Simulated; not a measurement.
A series of runs on BaSrYBiO6 (F-43m).

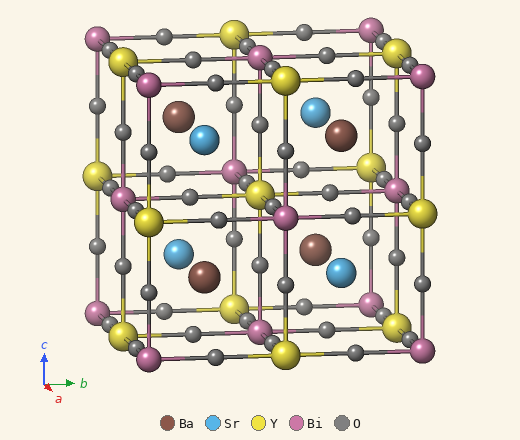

The structure (barium brown, strontium blue, yttrium yellow, bismuth pink, oxygen grey). Some periodic images of atoms are drawn too.

```yaml
crystal:
  lattice:
    - [0.00000, 4.32836, 4.32836]
    - [4.32836, 0.00000, 4.32836]
    - [4.32836, 4.32836, 0.00000]
  atoms:
    - { symbol: Ba, position: [0.25000, 0.25000, 0.25000] }
    - { symbol: Sr, position: [0.75000, 0.75000, 0.75000] }
    - { symbol: Y, position: [0.50000, 0.50000, 0.50000] }
    - { symbol: Bi, position: [0.00000, 0.00000, 0.00000] }
    - { symbol: O, position: [0.75582, 0.24418, 0.24418] }
    - { symbol: O, position: [0.24418, 0.75582, 0.75582] }
    - { symbol: O, position: [0.75582, 0.75582, 0.24418] }
    - { symbol: O, position: [0.24418, 0.24418, 0.75582] }
    - { symbol: O, position: [0.24418, 0.75582, 0.24418] }
    - { symbol: O, position: [0.75582, 0.24418, 0.75582] }
```

The cell and positions are those that the Materials Project relaxed with its own functionals (PBE, PBE+U or r2SCAN), kept fixed. Spin-orbit coupling is left out unless a run names it.

Gaps on one mesh (2×2×2 mesh, 676 empty bands, screening to 150 eV, PAW set soft_1 files) as the start is changed. Program: an electronic-structure code.

```
          run  U (eV)  start gap (eV)  G0W0 gap (eV)
          PBE       0           1.963          3.407
 PBE+U(Y-d,6)       6           1.870          3.415
PBE+U(Y-d,10)      10           1.813          3.404
```

**Question.** Fit the last column against U by a straight line and predict the withheld run, PBE+U(Y-d,1) (U = 1). How good is the prediction?

Least squares: the means are x = 5.333 and y = 3.409 eV; Σ(x − x̄)(y − ȳ) = -0.007075 and Σ(x − x̄)² = 50.67, so the slope is -0.0001396.

G0W0: 3.409 −0.00014 x eV, with an r.m.s. residual of 0.005 eV. It predicts 3.409 eV; the run gave 3.410 eV, a miss of +0.001 eV, 9 % of the range of the series.

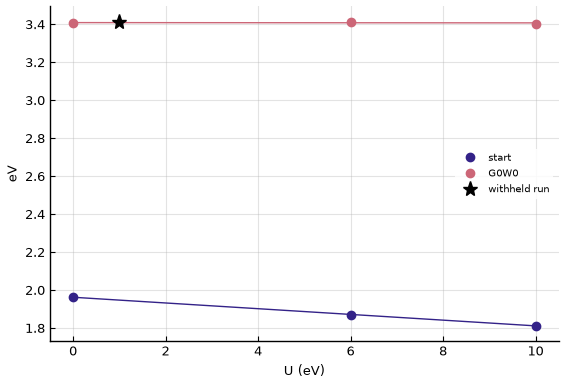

The fit and the withheld run.

The slopes are -0.015 (start) and 0.000 (G0W0) eV per unit.

Limits: not at the basis limit; no spin-orbit coupling; coarse k mesh.

[Paths, hosts, dates, memory and timing lines, banners, echoed tables and standing remarks are left out of the program output.]

Wall times in the study that this comes from, which may hold more runs than are used here (G0W0, BaSrYBiO6, 10 atoms, k-mesh 2×2×2, cutoff 420 eV, 676 empty bands, screening cutoff 150 eV, contour deformation), all on 1 × NVIDIA H100 80GB HBM3 (shared by up to 6 runs) with 2 threads of AMD EPYC 7R13 (Zen 3), shared host:

| level | runs | wall time |
| --- | --- | --- |
| PBE | 1 | 13 s |
| PBE+U | 3 | 14 to 18 s each |

[Logs are printed without paths, hosts, clocks, repeated set-up lines and the standing remarks that a program may print on its own settings, such as how far it seeks lower states.]

[Runs of the session that timed out or met a known fault of the program may be left out.]

[Cells called generated may have been cut or substituted from an entry of the Crystallography Open Database or the Materials Project.]

[Hosts, paths, dates, database ids (printed as entryN), source tags and the programs' standing remarks are cut or masked in the printed files.]
